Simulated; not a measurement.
# Relaxation around a Si interstitial in Si₃N₄

A Si interstitial in Si₃N₄, a crystal with space group P6₃/m: charge state +4, in a supercell of 127 atoms whose total spin moment was set to 2 μB. The atoms were relaxed with PBEsol.

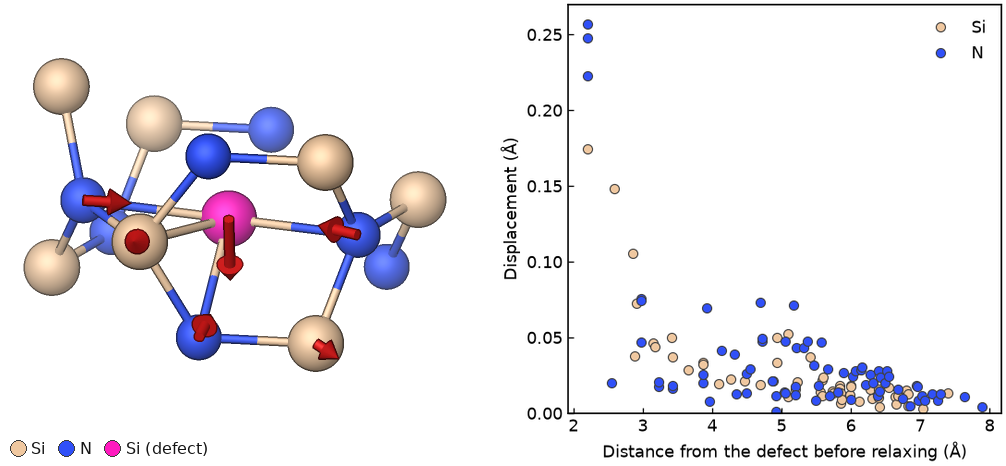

Left: the surroundings of the defect before relaxing, with arrows 3 times as long as the displacements. Right: how far each other atom moves.

The nearest neighbours of the Si atom are three N and one Si. Some of them move toward it and others away: N from 2.21 Å to 1.96–2.11 Å; Si from 2.21 Å to 2.60 Å. One Si and two N from farther out come as near as that, 2.65–2.68 Å away. Si itself leaves the site's centre by 0.44 Å. The largest displacement of another atom is 0.26 Å; beyond 4.4 Å, half the shortest distance between a defect and its periodic image, no atom moves by more than 0.08 Å.

Cost of the run (relaxation of atoms, PBEsol, spin-polarised, Si55N72, 127 atoms, charge +4, k-mesh 1×1×1, cutoff 420 eV): 7.2 min of wall time on 8 threads of Arm Neoverse V2, shared host.
